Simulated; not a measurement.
# The energy per atom of TiPt8 (I4/mmm)

Aim: the relaxed structure and energy per atom of TiPt8 (I4/mmm), a reference for formation energies.

Main program and level: unnamed code; plane-wave PAW DFT, r2SCAN; relaxation of a reference phase for chemical potentials; PAW set soft_1.

**1. Starting point**

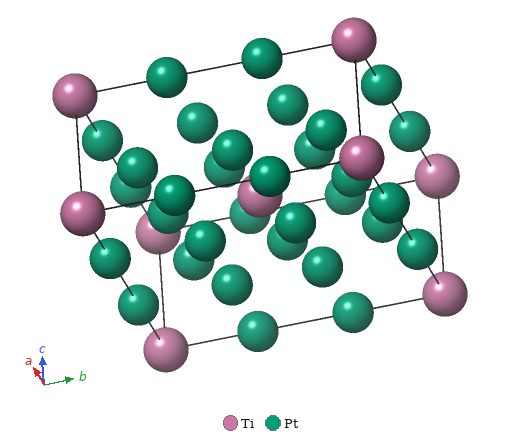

The cell as given, from a free direction (titanium pink, platinum teal). This picture shows the conventional cell, with its axes. Some periodic images of atoms are drawn too.

**2. Reference phase**

Lattice and positions are set free, within the symmetry that the program keeps.

r2scan/input.yaml

```yaml
crystal:
  lattice:
    - [-4.1799764, 4.1799764, 1.95616]
    - [4.1799764, -4.1799764, 1.95616]
    - [4.1799764, 4.1799764, -1.95616]
  atoms:
    - { symbol: Ti, position: [0.0, 0.0, 0.0] }
    - { symbol: Pt, position: [0.33815244, 0.33815244, 0.67630489] }
    - { symbol: Pt, position: [0.66184756, 0.66184756, 0.32369511] }
    - { symbol: Pt, position: [0.66184756, 0.33815244, 0.0] }
    - { symbol: Pt, position: [0.0, 0.67072175, 0.67072175] }
    - { symbol: Pt, position: [0.32927825, 0.0, 0.32927825] }
    - { symbol: Pt, position: [0.67072175, 0.0, 0.67072175] }
    - { symbol: Pt, position: [0.0, 0.32927825, 0.32927825] }
    - { symbol: Pt, position: [0.33815244, 0.66184756, 0.0] }
basis:
  ecutwfc: 500
  xc_grid: 2
hamiltonian:
  xc: r2scan
  pseudopotentials: { kind: paw, paw: { folder: soft_1 } }
kpoints:
  mp_grid: { grid: [11, 11, 11] }
scf:
  occupations: { method: fermi_dirac, width: 0.05 }
  max_iter: 150
output:
  forces: true
  stress: true
relax:
  f_tol: 0.01
  max_steps: 60
  cell: {}
checkpoint:
  write: "../r2scan.run"
  compress: false
  write_wavefunctions: false
  write_every: 100000
```

Command:

```
dft run input.yaml --threads 4 --pin off --max-ram 6594MiB --backend cpu --events-out ev --progress --plain --runs-dir out
```

Numbers of over 12 decimals in the logs are rounded to 6 here.

The log of the run:

```text
[... repeated set-up lines and file paths are left out, and long positions are rounded to six places ...]
Engine: dft, aarch64-unknown-linux-gnu
Pseudopotentials: kind: paw
Pseudopotential: Ti, paw, valence charge 12, recommended cutoff 500 eV (meta_gga), soft_1/Ti.paw
Pseudopotential: Pt, paw, valence charge 18, recommended cutoff 500 eV (meta_gga), soft_1/Pt.paw
Functional definition: r2SCAN
  parameter k0 = 0.174
  parameter k1 = 0.065
  parameter a1 = 4.9479
  exchange = r2scan_x(k0 = k0, k1 = k1, a1 = a1)
  correlation = r2scan_c
Crystal: 9 atoms, lattice volume = 136.714 Å³
Basis set: ecut = 500 eV, 3451 PW (Γ), exchange–correlation on 96×96×96 points (8 copies of the dense FFT grid, shifted against one another)
Bands: 94, of which v1, the nominal top of the filled ones, is band 78 counted from 1 (77 counted from 0)
Symmetry: 16 space group operations
Space group: I4/mmm (ITA 139), of the structure as read, at distance tolerance 5.2e-5 Å
k-points: 126 of 1331
Non-local potential: Ti, projectors of the file, l = 0: 3, l = 1: 2, l = 2: 3, l = 3: 1
Non-local potential: Pt, projectors of the file, l = 0: 3, l = 1: 2, l = 2: 2, l = 3: 1
PAW form: soft (Blöchl's): semilocal exchange-correlation on the pseudo side does not see the compensation charge
PAW frozen core: Ti, regenerated for the run's functional (the file was generated under x = pbe(κ = 0.804, μ = 0.219515), c = pbe(β = 0.066725))
PAW frozen core: Pt, regenerated for the run's functional (the file was generated under x = pbe(κ = 0.804, μ = 0.219515), c = pbe(β = 0.066725))
PAW one-centre angular grid: Ti, 590 points (default); XC on 160 Gauss nodes
PAW one-centre angular grid: Pt, 590 points (default); XC on 160 Gauss nodes
Initial density: superposition of atomic densities (chi_scale 0.1, normalization cell, long waves kept (reshape's long-wave potential 0.03 eV rms))
Initial wavefunctions: pseudopotential atomic-orbital guess
Functional: x = r2scan, c = r2scan; τ floored in thin density (d = 2e-4 eV/Å³)
SCF iter   1: F=—  HF=-102829.620809 eV  |F-HF|=—  |Δ(HF+E_count)|=         —  Δρ=3.00e-1  dr2=2.96e2  dr2_τ=7.75e0  ethr=3.10e-3  ⟨swp⟩=5.8  Hψ=36469  notcnv=0  defer=147
preconditioner: auto → Kerker (q_TF=auto, 2.789 Å⁻¹)  [metal: Δε(μ)=0.002 eV  Ē_g=7.111 eV  σ=0.050 eV  W_gap=0.01  n_scr=52 (ndim 8)  ℏωp=29.1 eV  f_vac=0.000  D(μ)=12.66/eV (n_scr^D=174)]
SCF iter   2: F=—  HF=-102824.377008 eV  |F-HF|=—  |Δ(HF+E_count)|=    5.24e0  Δρ=1.59e-1  dr2=4.08e1  dr2_τ=1.11e1  ethr=3.10e-3  ⟨swp⟩=4.2  Hψ=31696  notcnv=0  defer=451
SCF iter   3: F=—  HF=-102818.834217 eV  |F-HF|=—  |Δ(HF+E_count)|=    5.54e0  Δρ=1.01e-1  dr2=1.74e1  dr2_τ=9.77e-1  ethr=3.10e-3  ⟨swp⟩=3.4  Hψ=24852  notcnv=0  defer=772
SCF iter   4: F=—  HF=-102818.053169 eV  |F-HF|=—  |Δ(HF+E_count)|=   7.81e-1  Δρ=1.78e-1  dr2=8.79e1  dr2_τ=2.83e0  ethr=3.10e-3  ⟨swp⟩=4.2  Hψ=33696  notcnv=0  defer=879  recentre
SCF iter   5: F=—  HF=-102815.042361 eV  |F-HF|=—  |Δ(HF+E_count)|=    3.01e0  Δρ=2.83e-2  dr2=1.72e0  dr2_τ=1.02e-1  ethr=3.10e-3  ⟨swp⟩=3.7  Hψ=26168  notcnv=0  defer=708
SCF iter   6: F=—  HF=-102814.875219 eV  |F-HF|=—  |Δ(HF+E_count)|=   1.67e-1  Δρ=1.59e-2  dr2=5.42e-1  dr2_τ=1.61e-2  ethr=1.10e-3  ⟨swp⟩=2.1  Hψ=14121  notcnv=0  defer=686
SCF iter   7: F=—  HF=-102814.829630 eV  |F-HF|=—  |Δ(HF+E_count)|=   4.56e-2  Δρ=6.16e-3  dr2=9.92e-2  dr2_τ=3.40e-3  ethr=3.47e-4  ⟨swp⟩=2.9  Hψ=22101  notcnv=0  defer=683
SCF iter   8: F=—  HF=-102814.825535 eV  |F-HF|=—  |Δ(HF+E_count)|=   4.10e-3  Δρ=4.03e-3  dr2=4.56e-2  dr2_τ=8.44e-4  ethr=6.36e-5  ⟨swp⟩=2.0  Hψ=12035  notcnv=0  defer=683
SCF iter   9: F=—  HF=-102814.823228 eV  |F-HF|=—  |Δ(HF+E_count)|=   2.31e-3  Δρ=2.72e-3  dr2=2.03e-2  dr2_τ=4.72e-4  ethr=2.92e-5  ⟨swp⟩=1.4  Hψ=11263  notcnv=0  defer=683
SCF iter  10: F=—  HF=-102814.821385 eV  |F-HF|=—  |Δ(HF+E_count)|=   1.84e-3  Δρ=8.47e-4  dr2=1.94e-3  dr2_τ=4.42e-5  ethr=1.30e-5  ⟨swp⟩=2.0  Hψ=11813  notcnv=0  defer=683
SCF iter  11: F=—  HF=-102814.821199 eV  |F-HF|=—  |Δ(HF+E_count)|=   1.86e-4  Δρ=1.25e-4  dr2=4.07e-5  dr2_τ=9.51e-7  ethr=1.25e-6  ⟨swp⟩=1.2  Hψ=11210  notcnv=0  defer=683
SCF iter  12: F=—  HF=-102814.821291 eV  |F-HF|=—  |Δ(HF+E_count)|=   9.25e-5  Δρ=6.88e-6  dr2=1.19e-7  dr2_τ=5.59e-9  ethr=2.61e-8  ⟨swp⟩=2.0  Hψ=13902  notcnv=0  defer=683
SCF iter  13: F=-102814.821291 eV  HF=-102814.821291 eV  |F-HF|=8.80e-9  |Δ(HF+E_count)|=   3.38e-8  Δρ=2.34e-6  dr2=1.29e-8  dr2_τ=4.54e-10  ethr=6.41e-11  ⟨swp⟩=4.0  Hψ=34599  notcnv=0
SCF 1 converged in 13 iterations: F = -102814.821291 eV  dr2 = 1.29e-8
  greatest PAW one-centre occupation: 1.000 electrons in one spin orbital (limit 2), on the Pt atom at site 8 (counted from 0), in its partial waves of l = 0
relax step   1: F+E_penalty+E_count = -102814.82129139 eV  Δ(F+E_penalty+E_count) = +0.000e0 eV  max|allowed force component| = 3.895e-2 eV/Å  Δτ_max = 0.0000 Å  P = -0.678 GPa  Ω = 136.714 Å³  (13 SCF iters, dr2 threshold 1.00e-7 eV, accepted)
[... the SCF cycles and remarks between the steps are left out from here to the last step ...]
relax step   2: F+E_penalty+E_count = -102814.81990935 eV  Δ(F+E_penalty+E_count) = +1.382e-3 eV  max|allowed force component| = 3.309e-2 eV/Å  Δτ_max = 0.0035 Å  P = +1.309 GPa  Ω = 135.714 Å³  energy of the carried Pulay correction = +4.846e-4 eV  (7 SCF iters, dr2 threshold 9.00e-7 eV, rejected (line search))
relax step   3: F+E_penalty+E_count = -102814.82236713 eV  Δ(F+E_penalty+E_count) = -1.076e-3 eV  max|allowed force component| = 3.885e-3 eV/Å  Δτ_max = 0.0018 Å  P = +0.001 GPa  Ω = 136.370 Å³  energy of the carried Pulay correction = +1.660e-4 eV  (10 SCF iters, accepted)
Initial wavefunctions: pseudopotential atomic-orbital guess (no wavefunctions were taken with the density)
iter 1 solved again at ethr=6.08e-8 eV; its pass at ethr=3.10e-3 eV (dr2=9.48e-5 eV) is discarded
SCF iter   1: F=—  HF=-102814.822123 eV  |F-HF|=—  |Δ(HF+E_count)|=         —  Δρ=6.31e-6  dr2=6.77e-9  dr2_τ=6.40e-8  ethr=6.08e-8  ⟨swp⟩=3.8  Hψ=69079  notcnv=0
eigensolver tolerance schedule: the retry pair's looser diagonalisation over-reported the residual by 13996.92 of it (diagonalisation noise at 0.38 of the residual, at the tolerance the schedule requests for it); [...]
SCF iter   2: F=—  HF=-102814.822209 eV  |F-HF|=—  |Δ(HF+E_count)|=   8.56e-5  Δρ=3.24e-6  dr2=1.82e-9  dr2_τ=1.90e-9  ethr=4.34e-12  ⟨swp⟩=3.1  Hψ=26869  notcnv=0
SCF iter   3: F=—  HF=-102814.822209 eV  |F-HF|=—  |Δ(HF+E_count)|=   4.10e-9  Δρ=7.78e-7  dr2=7.32e-10  dr2_τ=1.98e-10  ethr=1.17e-12  ⟨swp⟩=2.0  Hψ=20697  notcnv=0
SCF iter   4: F=-102814.822209 eV  HF=-102814.822209 eV  |F-HF|=2.91e-11  |Δ(HF+E_count)|=  1.46e-11  Δρ=2.71e-7  dr2=5.17e-11  dr2_τ=3.83e-11  ethr=1.00e-12  ⟨swp⟩=3.0  Hψ=39307  notcnv=0
SCF 4 converged in 4 iterations: F = -102814.822209 eV  dr2 = 5.17e-11
relax step   4: F+E_penalty+E_count = -102814.82220895 eV  Δ(F+E_penalty+E_count) = +1.582e-4 eV  max|allowed force component| = 3.881e-3 eV/Å  Δτ_max = 0.0000 Å  P = -0.000 GPa  Ω = 136.370 Å³  stress off target by 8.84e-4 GPa  SCF on the basis re-selected at this cell (its energy is not comparable with the rows above)  (4 SCF iters)
basis re-selected at this cell: Δ(F+E_penalty+E_count) = +1.582e-4 eV, ΔP = -0.001 GPa vs the last step (what re-selecting the basis moved, of the pressure what is left beyond the Pulay correction that the steps carried, after the strain that the cell walked [...]
SCF converged after 4 iterations
Free energy (F): -102814.822209 eV
Harris-Foulkes:  -102814.822209 eV  (|F-HF|=2.91e-11)
Internal energy: -102814.751324 eV  (E = F + TS)
E sigma→0 (E₀):  -102814.786766 eV
Entropy (-TS):   -0.070885 eV (-7.876 meV/atom)
Fermi energy:    22.222258 eV
--- Per-component energies (eV) ---
  E_band       = -1391.996203
  E_kinetic    = 5063.085164
  E_local      = -12490.184033  (includes V_loc(G=0)·N_el)
  E_nonlocal   = 1700.213229
  E_hartree    = 4780.032964
  E_xc         = -1878.664009
  E_vxc        = -2567.412572  (∫ρ·V_xc dr)
  E_paw        = -77128.459558  (= ΣΔE_a)
  E_vpaw       = -2827.587960  (= ΣTr[D̂ρ^β])
  E_aug_tail   = 0.005634  (compensation charges beyond the density's cutoff)
  E_vtau       = 169.818248  (kinetic-family band-sum trace: ∫τ·v_τ [+ j·A + Jᵃ·Aᵃ] dr)
  E_ewald      = -22858.674323
  E_core_change = -2.106392  (= ΣΔE_core)
  E_smearing   = -0.070885  (= −TS)
  E_closure    = 0.000000  (closes the sum)
  Σ components = -102814.822209   (vs F -102814.822209, Δ=0.00e0)
--- Forces (eV/Å), atoms counted from 1 ---
  atom   1  Ti    -0.00000000     0.00000000     0.00000000
  atom   2  Pt     0.00181713     0.00181713     0.00000000
  atom   3  Pt    -0.00181713    -0.00181713     0.00000000
  atom   4  Pt     0.00181713    -0.00181713     0.00000000
  atom   5  Pt     0.00388091     0.00000000    -0.00000000
  atom   6  Pt    -0.00000000    -0.00388091     0.00000000
  atom   7  Pt     0.00000000     0.00388091    -0.00000000
  atom   8  Pt    -0.00388091     0.00000000    -0.00000000
  atom   9  Pt    -0.00181713     0.00181713     0.00000000
  max |Σ_I F_I| component: 1.52e-18 eV/Å
--- Stress (GPa, compression-positive) ---
        0.000005       0.000000       0.000000
        0.000000       0.000005      -0.000000
       -0.000000      -0.000000      -0.000884
  P = ⅓ Tr σ = -0.0003 GPa (-0.003 kbar)
--- Relaxed structure (3 steps of the walk, 2 accepted, 1 SCFs on fresh bases) ---
  F+E_penalty+E_count = -102814.82220895 eV   max|allowed force component| = 3.881e-3 eV/Å   (the final SCF, on the basis selected at the relaxed cell)
  cell:  # Å, volume = 136.3702 Å³
    - [-4.176781, 4.176781, 1.954233]
    - [4.176781, -4.176781, 1.954233]
    - [4.176781, 4.176781, -1.954233]
  atoms:
    - { symbol: Ti, position: [0, 0, 0] }
    - { symbol: Pt, position: [0.338198, 0.338198, 0.676396] }
    - { symbol: Pt, position: [0.661802, 0.661802, 0.323604] }
    - { symbol: Pt, position: [0.661802, 0.338198, 0.0] }
    - { symbol: Pt, position: [0, 0.670935, 0.670935] }
    - { symbol: Pt, position: [0.329065, 0, 0.329065] }
    - { symbol: Pt, position: [0.670935, 0, 0.670935] }
    - { symbol: Pt, position: [0, 0.329065, 0.329065] }
    - { symbol: Pt, position: [0.338198, 0.661802, 0.0] }
```

It took 3.2 min on 4 threads of Arm Neoverse V1, shared host; peak memory 1.7 GiB.

Little changed from the start: no atom moved by 0.005 Å and no cell edge by 0.1 %.

Numbers from this step:

```yaml
energy_per_atom_on_the_program_s_zero: -11423.8652 eV
```

**3. Outcome**

- formation energy from Ti (hcp) and Pt (fcc): -0.485 eV/atom
- volume per atom, start and end: 15.19 and 15.15 Å³
- cell vectors at the end, lengths: 6.222, 6.222, 6.222 Å

What this shows: The energy per atom is on the program's own zero and has a meaning only in differences between runs alike.

[Logs are printed without paths, hosts, clocks, repeated set-up lines and the standing remarks that a program may print on its own settings, such as how far it seeks lower states.]

[Elemental Th, Pa, Ac and Ra were run at their measured lattice, without relaxation.]

[Hosts, paths, dates, database ids (printed as entryN), source tags and the programs' standing remarks are cut or masked in the printed files.]
